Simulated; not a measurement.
ZnSe: single-point calculation

System: ZnSe (P4/nmm, 4 atoms in the cell).
Method: DFT LDA, scalar-relativistic, plane waves, PAW, PAW set soft_1, no spin polarisation.

The structure derives from a Materials Project entry. Figures and captions count atoms from 1; the log counts them from 0 in places.

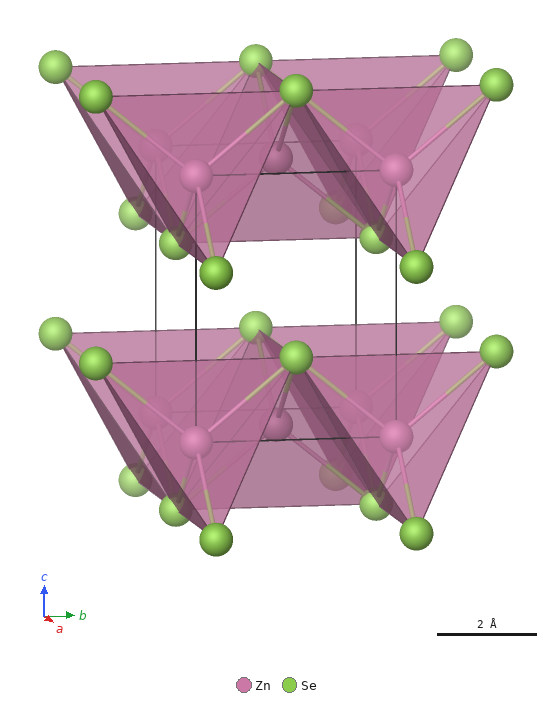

**Figure 1.** The input geometry (polyhedral view of the cell of the calculation, seen slightly off an axis; polyhedra are completed across the faces of the cell).

**Input**
```yaml
crystal:
  lattice:
    - [4.1602437502, 0.0, 0.0]
    - [0.0, 4.1602437502, 0.0]
    - [0.0, 0.0, 5.4907581597]
  atoms:
    - { symbol: Zn, position: [0.0, 0.0, 0.0] }
    - { symbol: Zn, position: [0.5, 0.5, 0.0] }
    - { symbol: Se, position: [0.0, 0.5, 0.3079532654] }
    - { symbol: Se, position: [0.5, 0.0, 0.6920467346] }
basis:
  ecutwfc: 520.0
kpoints:
  mp_grid: { grid: [8, 8, 6] }
hamiltonian:
  xc: lda
  pseudopotentials: { kind: paw, paw: { folder: soft_1 } }
scf:
  occupations: { method: gaussian, width: 0.05 }
output:
  forces: true
  stress: true
  eigenvalues: true
  write_density: true
  write_potential: true
  elf: true
  volumetric_format: npy
```

Hardware: 1 thread of Arm Neoverse N1, 98 GiB of memory available, shared host.

Launch command:
```bash
dft run input.yaml --threads 1 --pin off --max-ram 2048MiB --backend cpu --events-out ev --progress --plain --runs-dir out
```

**Log**
```
Warning: [file] the record states the generating functional pbe (its physics header spells it `PBE`), which answers neither for hamiltonian.xc's functional nor for the lda family's — results may be inconsistent (PPs are generated against a specific XC)
Warning: [file] the record states the generating functional pbe (its physics header spells it `PBE`), which answers neither for hamiltonian.xc's functional nor for the lda family's — results may be inconsistent (PPs are generated against a specific XC)
Engine: dft, aarch64-unknown-linux-gnu
Pseudopotentials: kind: paw
Pseudopotential: Zn, paw, valence charge 12, recommended cutoff 420 eV (normal), [file]
Pseudopotential: Se, paw, valence charge 16, recommended cutoff 420 eV (normal), [file]
Functional definition: SPW92
  exchange = slater_x
  correlation = pw_c
Crystal: 4 atoms, lattice volume = 95.032 Å³
Basis set: ecut = 520 eV, 2557 PW (Γ)
Bands: 34, of which v1, the nominal top of the filled ones, is band 28 counted from 1 (27 counted from 0)
Symmetry: 16 space group operations
Space group: P4/nmm (ITA 129), of the structure as read, at distance tolerance 4.6e-5 Å
k-points: 60 of 384
Non-local potential: Zn, projectors of the file, l = 0: 2, l = 1: 2, l = 2: 3, l = 3: 1
Non-local potential: Se, projectors of the file, l = 0: 2, l = 1: 2, l = 2: 3, l = 3: 1
PAW form: soft (Blöchl's): semilocal exchange-correlation on the pseudo side does not see the compensation charge
PAW frozen core: Zn, regenerated for the run's functional, and the local potential with it (the file was generated under x = pbe(κ = 0.804, μ = 0.2195149727645171), c = pbe(β = 0.06672455060314922))
PAW frozen core: Se, regenerated for the run's functional, and the local potential with it (the file was generated under x = pbe(κ = 0.804, μ = 0.2195149727645171), c = pbe(β = 0.06672455060314922))
PAW one-centre angular grid: Zn, 590 points (default); XC on 64 Gauss nodes
PAW one-centre angular grid: Se, 590 points (default); XC on 64 Gauss nodes
Initial density: superposition of atomic densities (chi_scale 0.1, normalization cell, long waves kept (reshape's long-wave potential 0.12 eV rms))
Initial wavefunctions: pseudopotential atomic-orbital guess
Functional: x = slater, c = lda
SCF iter   1: F=—  HF=-17261.779070 eV  |F-HF|=—  |Δ(HF+E_count)|=         —  Δρ=6.66e-2  dr2=5.81e0  ethr=3.10e-3  ⟨swp⟩=6.5  Hψ=9060  notcnv=0
preconditioner: auto → Resta (q_TF=auto, 2.498 Å⁻¹)  ε∞=5.0  [insulator: Δε(μ)=0.414 eV  Ē_g=11.381 eV  σ=0.050 eV  W_gap=1.00  n_scr=28 (ndim 8)  ℏωp=22.9 eV  f_vac=0.036  D(μ)=0.00/eV (n_scr^D=0)  ε∞_Penn≈5.0]
SCF iter   2: F=—  HF=-17260.409450 eV  |F-HF|=—  |Δ(HF+E_count)|=    1.37e0  Δρ=1.58e-2  dr2=3.79e-1  ethr=3.10e-3  ⟨swp⟩=3.0  Hψ=3973  notcnv=0  defer=107
SCF iter   3: F=—  HF=-17260.234659 eV  |F-HF|=—  |Δ(HF+E_count)|=   1.75e-1  Δρ=1.18e-2  dr2=1.24e-1  ethr=6.78e-4  ⟨swp⟩=2.0  Hψ=3379  notcnv=0  defer=107
SCF iter   4: F=—  HF=-17260.209786 eV  |F-HF|=—  |Δ(HF+E_count)|=   2.49e-2  Δρ=5.32e-3  dr2=1.75e-2  ethr=2.22e-4  ⟨swp⟩=2.4  Hψ=3535  notcnv=0  defer=106
SCF iter   5: F=—  HF=-17260.215275 eV  |F-HF|=—  |Δ(HF+E_count)|=   5.49e-3  Δρ=8.97e-4  dr2=1.14e-3  ethr=3.13e-5  ⟨swp⟩=2.0  Hψ=3497  notcnv=0  defer=106
SCF iter   6: F=—  HF=-17260.214300 eV  |F-HF|=—  |Δ(HF+E_count)|=   9.75e-4  Δρ=4.29e-4  dr2=1.36e-4  ethr=2.03e-6  ⟨swp⟩=2.0  Hψ=3614  notcnv=0  defer=106
SCF iter   7: F=—  HF=-17260.214334 eV  |F-HF|=—  |Δ(HF+E_count)|=   3.42e-5  Δρ=2.88e-4  dr2=5.18e-5  ethr=2.42e-7  ⟨swp⟩=2.0  Hψ=3612  notcnv=0  defer=106
SCF iter   8: F=—  HF=-17260.214362 eV  |F-HF|=—  |Δ(HF+E_count)|=   2.79e-5  Δρ=3.56e-5  dr2=1.73e-6  ethr=9.26e-8  ⟨swp⟩=2.0  Hψ=2896  notcnv=0  defer=106
SCF iter   9: F=-17260.214362 eV  HF=-17260.214362 eV  |F-HF|=1.52e-8  |Δ(HF+E_count)|=   4.73e-7  Δρ=1.21e-5  dr2=7.53e-8  ethr=1.79e-10  ⟨swp⟩=12.6  Hψ=15935  notcnv=0
SCF 1 converged in 9 iterations: F = -17260.214362 eV  dr2 = 7.53e-8
  greatest PAW one-centre occupation: 1.000 electrons in one spin orbital (limit 2), on the Se atom at site 3 (counted from 0), in its partial waves of l = 2
SCF converged after 9 iterations
Free energy (F): -17260.214362 eV
Harris-Foulkes:  -17260.214362 eV  (|F-HF|=1.52e-8)
Internal energy: -17260.214362 eV  (E = F + TS)
E sigma→0 (E₀):  -17260.214362 eV
Fermi energy:    6.338102 eV
--- Per-component energies (eV) ---
  E_band       = -825.926408
  E_kinetic    = 508.836559
  E_local      = -9655.009896  (includes V_loc(G=0)·N_el)
  E_nonlocal   = 947.189533
  E_hartree    = 4444.397686
  E_xc         = -320.442716
  E_vxc        = -278.514815  (∫ρ·V_xc dr)
  E_paw        = -7743.991803  (= ΣΔE_a)
  E_vpaw       = -1237.239244  (= ΣTr[D̂ρ^β])
  E_aug_tail   = 0.000175  (compensation charges beyond the density's cutoff)
  E_ewald      = -5448.742908
  E_core_change = 7.549007  (= ΣΔE_core)
  E_smearing   = -0.000000  (= −TS)
  E_closure    = 0.000000  (closes the sum)
  Σ components = -17260.214362   (vs F -17260.214362, Δ=0.00e0)
--- Forces (eV/Å), atoms counted from 1 ---
  atom   1  Zn     0.00000000     0.00000000     0.00000000
  atom   2  Zn     0.00000000     0.00000000    -0.00000000
  atom   3  Se     0.00000000     0.00000000    -2.12995366
  atom   4  Se     0.00000000     0.00000000     2.12995366
  max |Σ_I F_I| component: 0.00e0 eV/Å
--- Stress (GPa, compression-positive) ---
       -9.055491       0.000000       0.000000
        0.000000      -9.055491       0.000000
        0.000000       0.000000     -12.694267
  P = ⅓ Tr σ = -10.2684 GPa (-102.684 kbar)
--- Band table (eV; the first three rows and the last of 60) ---
  k-point 0: bands = ["-41.3661", "-41.3659", "-41.3575", "-41.3575", "-41.3568", "-41.3568", "-41.3286", "-41.3283", "-41.3272", "-41.3266", "-7.1040", "-5.9594", "-1.0973", "-1.0887", "-0.9515", "-0.9246", "-0.9246", "-0.6180", "-0.6180", "-0.5516", "-0.4972", "-0.3210", "1.1416", "3.6637", "3.6637", "5.0943", "5.9541", "5.9541", "6.7199", "7.3986", "9.0370", "10.4696", "10.4696", "11.7437"]
  k-point 1: bands = ["-41.3661", "-41.3659", "-41.3574", "-41.3574", "-41.3568", "-41.3568", "-41.3286", "-41.3283", "-41.3272", "-41.3266", "-7.0391", "-6.0466", "-1.0972", "-1.0904", "-0.9650", "-0.9296", "-0.9296", "-0.6177", "-0.6177", "-0.5501", "-0.4972", "-0.3210", "1.2064", "3.7749", "3.7749", "4.7794", "5.7394", "5.7394", "7.1792", "7.4627", "9.2677", "10.6718", "10.6718", "11.3030"]
  k-point 2: bands = ["-41.3661", "-41.3659", "-41.3574", "-41.3574", "-41.3568", "-41.3568", "-41.3286", "-41.3283", "-41.3272", "-41.3266", "-6.8581", "-6.2719", "-1.0971", "-1.0930", "-0.9887", "-0.9396", "-0.9396", "-0.6170", "-0.6170", "-0.5471", "-0.4972", "-0.3210", "1.3381", "4.0857", "4.0857", "4.3253", "5.2446", "5.2446", "7.6117", "8.1405", "9.6114", "10.6274", "11.0879", "11.0879"]
  k-point 59: bands = ["-41.3659", "-41.3659", "-41.3575", "-41.3575", "-41.3569", "-41.3569", "-41.3282", "-41.3282", "-41.3270", "-41.3270", "-6.1246", "-6.1246", "-1.0429", "-1.0429", "-0.7220", "-0.7220", "-0.6827", "-0.6827", "-0.6161", "-0.6161", "-0.5539", "-0.5539", "2.1196", "2.1196", "2.7439", "2.7439", "3.0753", "3.0753", "9.8265", "9.8265", "10.2067", "10.2067", "13.6733", "13.6733"]
```

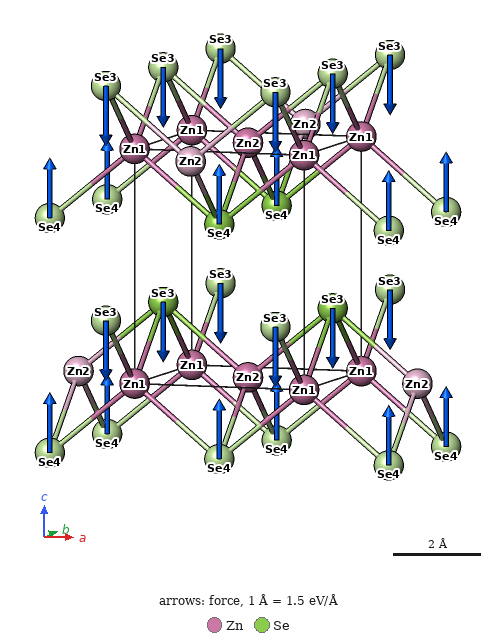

**Figure 2.** Forces on the atoms as blue arrows (ball-and-stick view of the cell of the calculation, seen slightly off an axis; neighbours outside the cell are drawn fainter; atoms are numbered from 1 in the order of the input). The largest act on Se3, Se4 (2.13 eV/Å). The geometry is not a stationary point of this energy.

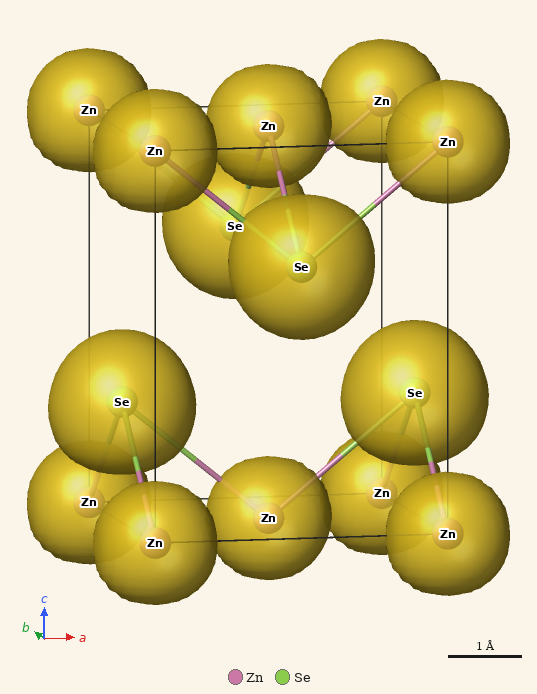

**Figure 3.** Isosurface of the valence pseudo-density at 0.5 e/Å³ (yellow), seen slightly off an axis. Sticks mark near contacts. The outline is the cell set on symmetry axes. At this value the density breaks into separate islands; it holds about 80 % of the electrons treated as valence. It is pinched off along the Zn–Se (2.68 Å) contacts. On the grid the lowest density along these lines, outside the cores, is 0.29 e/Å³ (Zn–Se, 2.68 Å). In a PAW calculation such maps are meaningful between the atoms, not at the nuclei.

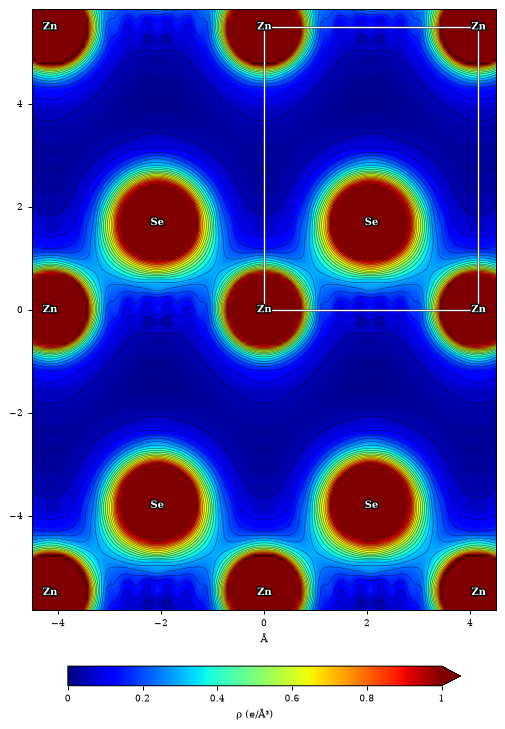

**Figure 4.** Valence electron density on the (010) plane of the conventional cell. Zn–Se (2.68 Å): ρ is about 0.32 e/Å³ halfway. Away from the nuclei the density in this plane falls to 0.01 e/Å³ at its lowest.

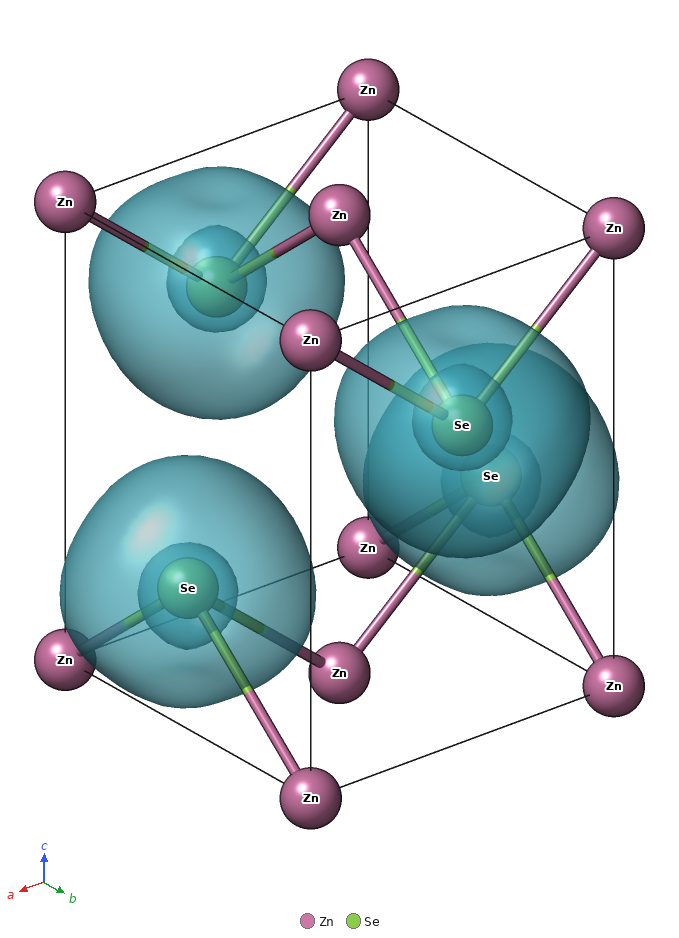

**Figure 5.** Isosurface of the electron localisation function at 0.6 (cyan), seen at an oblique angle. Only the valence region is drawn (cores and ρ < 0.01 e/Å³ removed). Sticks mark near contacts. The outline is the cell set on symmetry axes. Values along the shortest contacts: Zn–Se (2.68 Å): the ELF is about 0.55 at the midpoint.

**Summary**

| quantity | value |
| --- | --- |
| outcome | converged |
| space group (tolerance 0.01 Å) | P4/nmm (129) |
| electrons treated | 56 |
| free energy | −17260.2144 eV |
| Fermi energy | 6.338 eV |
| gap on the k-point mesh | 0.77 eV |
| pressure | −10.27 GPa |
| largest force (length of the vector) | 2.130 eV/Å |
| wall time | 43 s |
| peak memory | 0.46 GiB |

The program warns: the PAW datasets were made with another functional. The cell is under a tension of 10.3 GPa at this level, so it is not at its equilibrium volume.
